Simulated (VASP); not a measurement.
# VASP on HfFe3Si2: levels and jobs varied, part 2 of 4

How do the results for HfFe3Si2 move with the method? The cell is invented: it takes the structure of a Materials Project entry for FeGe (space group 191 there), with some of its atoms replaced by other elements, volume scaled by an estimate. It may not be a known or stable phase. Left out of this account: 3 further runs (ase eos and density of states: it ended without a result to show; orbitals: starting orbitals for a run that is left out).

VASP 6.6.1, plane waves and PAW; the level of theory is named at each step.

So far, pressure (GPa): step 2 (relaxation of the start cell) 0.0205.

**3. Second relaxation**

Level of this step: PBE, spin-polarised from a ferromagnetic start; plane waves and PAW (Hf_pv, Fe, Si); invented cell (VASP).

The basis stayed that of the start cell while the cell moved. A rerun from the cell reached resets it; the error of the finite cutoff stays. The mesh changes with the cell too.

The input, INCAR:

```
SYSTEM = HfFe3Si2
PREC = Accurate
ENCUT = 400
EDIFF = 1E-06
NELM = 100
ISMEAR = -1
SIGMA = 0.05
LREAL = .FALSE.
ALGO = Normal
GGA = PE
ISPIN = 2
MAGMOM = 0 3 3 3 0 0
LMAXMIX = 4
LORBIT = 11
LWAVE = .FALSE.
LCHARG = .FALSE.
KPAR = 2
IBRION = 2
NSW = 60
ISIF = 3
EDIFFG = -0.01
```

The input, POSCAR:

```
HfFe3Si2
1.0
    5.1207326134      0.0000000461      0.0000000000
   -2.5603657268      4.4346843805      0.0000000000
    0.0000000000      0.0000000000      3.6476494314
Hf Fe Si
1 3 2
Direct
    0.0000000000      0.0000000000      0.0000000000
    0.5000000000      0.0000000000      0.0000000000
    0.5000000000      0.5000000000      0.0000000000
    0.0000000000      0.5000000000      0.0000000000
    0.3333333300      0.6666666700      0.5000000000
    0.6666666700      0.3333333300      0.5000000000
```

The input, KPOINTS:

```
Automatic mesh
0
Gamma
6 6 7
0 0 0
```

PAW data sets: Hf_pv, Fe and Si (PBE family, release 64).

Run with:

```
$ mpirun -np 2 vasp_std
```

The log of the run:

```text
[... set-up lines as in an earlier step ...]
 entering main loop
       N       E                     dE             d eps       ncg     rms          rms(c)
DAV:   1     0.271689922272E+03    0.27169E+03   -0.15260E+04  3360   0.122E+03
DAV:   2    -0.287596756121E+02   -0.30045E+03   -0.28830E+03  3360   0.347E+02
DAV:   3    -0.491460436453E+02   -0.20386E+02   -0.19107E+02  4094   0.973E+01
DAV:   4    -0.502618115766E+02   -0.11158E+01   -0.11010E+01  4868   0.214E+01
DAV:   5    -0.502898249417E+02   -0.28013E-01   -0.27992E-01  4492   0.322E+00    0.601E+01
DAV:   6    -0.542603592356E+02   -0.39705E+01   -0.72197E+01  5024   0.972E+01    0.267E+01
DAV:   7    -0.511808766179E+02    0.30795E+01   -0.10349E+02  5270   0.102E+02    0.451E+01
DAV:   8    -0.470505090761E+02    0.41304E+01   -0.14883E+01  5246   0.340E+01    0.138E+01
DAV:   9    -0.466522359921E+02    0.39827E+00   -0.13665E+00  5090   0.104E+01    0.357E+00
DAV:  10    -0.466329981274E+02    0.19238E-01   -0.22295E-01  5230   0.346E+00    0.287E+00
DAV:  11    -0.466575183481E+02   -0.24520E-01   -0.85550E-02  5306   0.165E+00    0.171E+00
DAV:  12    -0.466610963528E+02   -0.35780E-02   -0.19663E-02  5042   0.103E+00    0.123E+00
DAV:  13    -0.466623648354E+02   -0.12685E-02   -0.13057E-02  5234   0.684E-01    0.894E-01
DAV:  14    -0.466663946261E+02   -0.40298E-02   -0.21989E-02  5194   0.965E-01    0.476E-01
DAV:  15    -0.466674622130E+02   -0.10676E-02   -0.18590E-02  5022   0.887E-01    0.145E-01
DAV:  16    -0.466677329471E+02   -0.27073E-03   -0.16656E-03  4824   0.367E-01    0.121E-01
DAV:  17    -0.466677086461E+02    0.24301E-04   -0.12222E-04  5032   0.839E-02    0.807E-02
DAV:  18    -0.466677244258E+02   -0.15780E-04   -0.72762E-05  3780   0.421E-02    0.624E-02
DAV:  19    -0.466677738245E+02   -0.49399E-04   -0.53884E-04  5204   0.173E-01    0.255E-02
DAV:  20    -0.466677799360E+02   -0.61115E-05   -0.21224E-05  3922   0.316E-02    0.135E-02
DAV:  21    -0.466677809232E+02   -0.98720E-06   -0.26091E-06  2502   0.100E-02
   1 F= -.46667781E+02 E0= -.46642747E+02  d E =-.466678E+02  mag=     1.7955
 curvature:   0.00 expect dE= 0.000E+00 dE for cont linesearch  0.000E+00
 trial: gam= 0.00000 g(F)=  0.732E-45 g(S)=  0.940E-02 ort = 0.000E+00 (trialstep = 0.100E+01)
 search vector abs. value=  0.940E-02
 bond charge predicted
       N       E                     dE             d eps       ncg     rms          rms(c)
DAV:   1    -0.467697989299E+02   -0.10202E+00   -0.16180E+00  3758   0.147E+01    0.435E+00
DAV:   2    -0.472458335969E+02   -0.47603E+00   -0.45058E+00  5256   0.208E+01    0.103E+01
DAV:   3    -0.466685254546E+02    0.57731E+00   -0.27342E+00  5156   0.154E+01    0.806E-01
DAV:   4    -0.466684181018E+02    0.10735E-03   -0.55383E-02  3994   0.151E+00    0.581E-01
DAV:   5    -0.466677078536E+02    0.71025E-03   -0.24184E-03  4468   0.266E-01    0.410E-01
DAV:   6    -0.466674069136E+02    0.30094E-03   -0.11128E-03  4448   0.186E-01    0.197E-01
DAV:   7    -0.466674236527E+02   -0.16739E-04   -0.52366E-04  4446   0.114E-01    0.554E-02
DAV:   8    -0.466674513746E+02   -0.27722E-04   -0.17555E-04  4274   0.622E-02    0.210E-02
DAV:   9    -0.466674543147E+02   -0.29401E-05   -0.16191E-05  4538   0.243E-02    0.166E-02
DAV:  10    -0.466674548374E+02   -0.52277E-06   -0.13321E-06  2380   0.740E-03
   2 F= -.46667455E+02 E0= -.46641941E+02  d E =0.326086E-03  mag=     1.8662
[...]
3 F= -.46670038E+02 E0= -.46644762E+02  d E =-.225694E-02  mag=     1.8274
[...]
4 F= -.46670036E+02 E0= -.46644756E+02  d E =-.225492E-02  mag=     1.8278
 curvature:  -0.23 expect dE=-0.599E-04 dE for cont linesearch -0.557E-10
 trial: gam= 0.02721 g(F)=  0.403E-45 g(S)=  0.257E-03 ort = 0.150E-05 (trialstep = 0.899E+00)
 search vector abs. value=  0.264E-03
 bond charge predicted
       N       E                     dE             d eps       ncg     rms          rms(c)
DAV:   1    -0.466706509987E+02   -0.61488E-03   -0.16905E-02  3372   0.792E-01    0.219E-01
DAV:   2    -0.466702985255E+02    0.35247E-03   -0.11199E-03  4932   0.293E-01    0.127E-01
DAV:   3    -0.466704189803E+02   -0.12045E-03   -0.15967E-03  5150   0.424E-01    0.179E-01
DAV:   4    -0.466702020224E+02    0.21696E-03   -0.77280E-04  5210   0.278E-01    0.441E-02
DAV:   5    -0.466702013311E+02    0.69124E-06   -0.24828E-05  4442   0.369E-02    0.200E-02
DAV:   6    -0.466701998683E+02    0.14628E-05   -0.21526E-06  2948   0.113E-02    0.777E-03
DAV:   7    -0.466701996435E+02    0.22486E-06   -0.90854E-07  1878   0.821E-03
   5 F= -.46670200E+02 E0= -.46644725E+02  d E =-.163799E-03  mag=     1.8346
 trial-energy change:   -0.000164  1 .order   -0.000165   -0.000231   -0.000099
 step:   1.5719(harm=  1.5719)  dis= 0.00000  next Energy=   -46.670238 (dE=-0.202E-03)
 reached required accuracy - stopping structural energy minimisation
```

Wall time 2.1 min (2 MPI ranks of AMD EPYC 9R14 (Zen 4), shared host); peak memory 0.45 GiB.

OUTCAR, selected parts (step 3):

```text
  LATTYP: Found a hexagonal cell.
 ALAT       =     5.1207326134
 C/A-ratio  =     0.7123296034

The static configuration has the point symmetry D_6h.

 Found     28 irreducible k-points:

   k-points           NKPTS =     28   k-points in BZ     NKDIM =     28   number of bands    NBANDS=     30

   dimension x,y,z NGX =    36 NGY =   36 NGZ =   24
   dimension x,y,z NGXF=    72 NGYF=   72 NGZF=   48

   ENCUT  =  400.0 eV  29.40 Ry    5.42 a.u.   8.35  8.35  5.95*2*pi/ulx,y,z

   NELECT =      42.0000    total number of electrons

 E-fermi :   7.0249

 spin component 1
 k-point     1 :       0.0000    0.0000    0.0000
  band No.  band energies     occupation
    ...
     19       6.0111      1.00000
     20       6.3895      1.00000
     21       6.3895      1.00000
     22       6.4257      0.99999
     23       6.6520      0.99942
     24       7.7656      0.00000
     25       8.7682      0.00000
     26       8.7683      0.00000
     27      10.5800      0.00000
     28      10.5800      0.00000
    ...

 k-point     2 :       0.1667    0.0000    0.0000
  band No.  band energies     occupation
    ...
     17       5.7752      1.00000
     18       5.8752      1.00000
     19       6.0378      1.00000
     20       6.2771      1.00000
     21       6.4140      1.00000
     22       7.0728      0.27721
     23       7.1967      0.03119
     24       7.8673      0.00000
     25       8.7905      0.00000
     26       8.8082      0.00000
    ...

 k-point     3 :       0.3333    0.0000    0.0000
  band No.  band energies     occupation
    ...
     17       5.5429      1.00000
     18       5.6632      1.00000
     19       5.9377      1.00000
     20       6.3253      1.00000
     21       6.4295      0.99999
     22       7.3688      0.00103
     23       7.6746      0.00000
     24       8.1254      0.00000
     25       8.8359      0.00000
     26       9.0998      0.00000
    ...

 k-point     4 :       0.5000    0.0000    0.0000
  band No.  band energies     occupation
    ...
     17       5.4476      1.00000
     18       5.5412      1.00000
     19       5.6533      1.00000
     20       6.4380      0.99999
     21       6.5098      0.99997
     22       7.2622      0.00860
     23       7.8255      0.00000
     24       8.2489      0.00000
     25       8.8213      0.00000
     26       9.7341      0.00000
    ...

  Total       -0.0551229     -0.0551229      0.0351980     -0.0000000      0.0000000      0.0000000
  in kB       -1.0585454     -1.0585454      0.6759203     -0.0000001      0.0000000      0.0000000
  external PRESSURE =      -0.4803902 kB  Pullay stress =       0.0000000 kB

  energy-cutoff  :      400.00
  volume of cell :       83.43
      direct lattice vectors                 reciprocal lattice vectors
     5.128435549  0.000000047 -0.000000000     0.194991238  0.112578222  0.000000000
    -2.564217193  4.441355317 -0.000000000    -0.000000002  0.225156495  0.000000000
    -0.000000000 -0.000000000  3.662965343     0.000000000  0.000000000  0.273002856

 POSITION                                       TOTAL-FORCE (eV/Angst)
 -----------------------------------------------------------------------------------
      0.00000     -0.00000      3.66297        -0.000000      0.000000     -0.000000
      2.56422      0.00000      3.66297        -0.000000      0.000000     -0.000000
      1.28211      2.22068      3.66297        -0.000000      0.000000     -0.000000
     -1.28211      2.22068      3.66297        -0.000000      0.000000     -0.000000
      0.00000      2.96090      1.83148        -0.000000      0.000000      0.000000
      2.56422      1.48045      1.83148         0.000000     -0.000000     -0.000000
 -----------------------------------------------------------------------------------
    total drift:                                0.000000      0.000000      0.000000

  FREE ENERGIE OF THE ION-ELECTRON SYSTEM (eV)
  ---------------------------------------------------
  free  energy   TOTEN  =       -46.6701996435 eV

  energy  without entropy=      -46.6192499648  energy(sigma->0) =      -46.64472480

 total charge
# of ion       s       p       d       tot
------------------------------------------
    1        0.423   6.405   1.574   8.403
    2        0.498   0.590   6.536   7.624
    3        0.498   0.590   6.536   7.624
    4        0.498   0.590   6.536   7.624
    5        0.747   0.869   0.000   1.616
    6        0.747   0.869   0.000   1.616
--------------------------------------------------
tot          3.411   9.914  21.183  34.508

 magnetization (x)
# of ion       s       p       d       tot
------------------------------------------
    1       -0.014  -0.025  -0.220  -0.259
    2       -0.000  -0.001   0.753   0.751
    3       -0.000  -0.001   0.753   0.751
    4       -0.000  -0.001   0.753   0.751
    5       -0.008  -0.019   0.000  -0.027
    6       -0.008  -0.019   0.000  -0.027
--------------------------------------------------
tot         -0.031  -0.067   2.039   1.941

[... 2 parts as in an earlier step ...]

[... 11 further parts left out ...]
```

CONTCAR:

```
HfFe3Si2
   1.00000000000000
     5.1284355487861459    0.0000000472431357   -0.0000000000000000
    -2.5642171926908217    4.4413553170905429   -0.0000000000000000
    -0.0000000000000000   -0.0000000000000000    3.6629653431923566
  Hf              Fe              Si
     1     3     2
Direct
     0.0000000000000000    0.0000000000000000    1.0000000000000000
     0.5000000000000000    0.0000000000000000    1.0000000000000000
     0.5000000000000000    0.5000000000000000    1.0000000000000000
     0.0000000000000000    0.5000000000000000    1.0000000000000000
     0.3333333300000021    0.6666666699999979    0.5000000000000000
     0.6666666699999979    0.3333333300000021    0.5000000000000000
```

The magnetic state follows from one typed start and may not be the lowest.

The steps of the relaxation:

```
step  energy less that of the first step (eV)  largest force (eV/Å)  pressure (GPa)  volume (Å³)
   1                                   0.0000                0.0000            1.18        82.83
   2                                   0.0003                0.0000           -1.36        84.06
   3                                  -0.0023                0.0000           -0.02        83.43
   4                                  -0.0023                0.0000           -0.04        83.44
   5                                  -0.0024                0.0000           -0.05        83.43
```

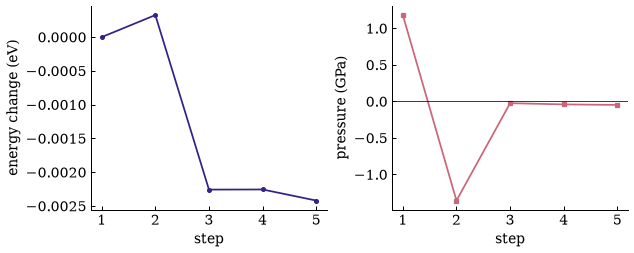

Energy and pressure along the relaxation.

```
conventional cell, symmetrised  before  after  change
                         a (Å)   5.121  5.128  +0.2 %
                         b (Å)   5.121  5.128  +0.2 %
                         c (Å)   3.648  3.663  +0.4 %
              volume (Å³/atom)   13.81  13.91  +0.7 %
```

Final coordinates:

```cif
data_structure
_symmetry_space_group_name_H-M 'P 1'
_symmetry_Int_Tables_number 1
_cell_length_a 5.1284
_cell_length_b 5.1284
_cell_length_c 3.6630
_cell_angle_alpha 90.000
_cell_angle_beta 90.000
_cell_angle_gamma 120.000
_cell_volume 83.43
loop_
_atom_site_label
_atom_site_type_symbol
_atom_site_fract_x
_atom_site_fract_y
_atom_site_fract_z
_atom_site_occupancy
Hf1 Hf 0.00000 0.00000 0.00000 1
Fe2 Fe 0.50000 0.00000 0.00000 1
Fe3 Fe 0.50000 0.50000 0.00000 1
Fe4 Fe 0.00000 0.50000 0.00000 1
Si5 Si 0.33333 0.66667 0.50000 1
Si6 Si 0.66667 0.33333 0.50000 1
```

This step gave:

```
irreducible k points                              : 28
free energy (TOTEN)                               : -46.67 eV
energy at zero smearing                           : -46.64 eV
Fermi energy                                      : 7.025 eV
pressure                                          : -0.04804 GPa
moment of the cell, from the last line of the log : 1.835 μB
SCF cycles over all ionic steps                   : 51
```

Spin moment in the PAW sphere by atom:

```
atom  spin moment in the PAW sphere (μB)
 Hf1                              -0.259
 Fe2                               0.751
 Fe3                               0.751
 Fe4                               0.751
 Si5                              -0.027
 Si6                              -0.027
```

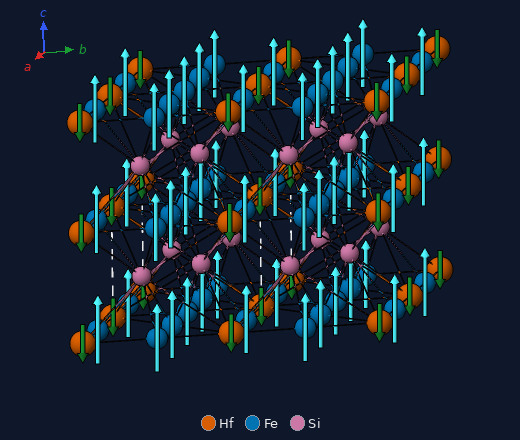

Spin moment in the PAW sphere as arrows, the longest 0.751 μB. Up and down stand for the sign. Arrows give size and sign along the axis of quantisation, drawn up and down the page. Each arrow also spans its atom, so small moments look longer than they are. The two directions have two colours. 2×2×2 cells are drawn. Some periodic images of atoms are drawn too.

It ends with forces that vanish by symmetry and a pressure of -0.05 GPa.

[end of part 2 of 4]

[Lines on the potential files, build, host, timing and source positions are cut from VASP's logs without a mark.]

[Logs are printed without paths, hosts, clocks, repeated set-up lines and the standing remarks that a program may print on its own settings, such as how far it seeks lower states.]

[Hosts, paths, dates, database ids (printed as entryN), source tags and the programs' standing remarks are cut or masked in the printed files.]

[A measured line is paired with the nearest computed mode of its activity, which favours agreement.]

[In band tables of VASP the shares of atoms and orbitals are scaled to a sum of 1 inside the atoms' spheres.]
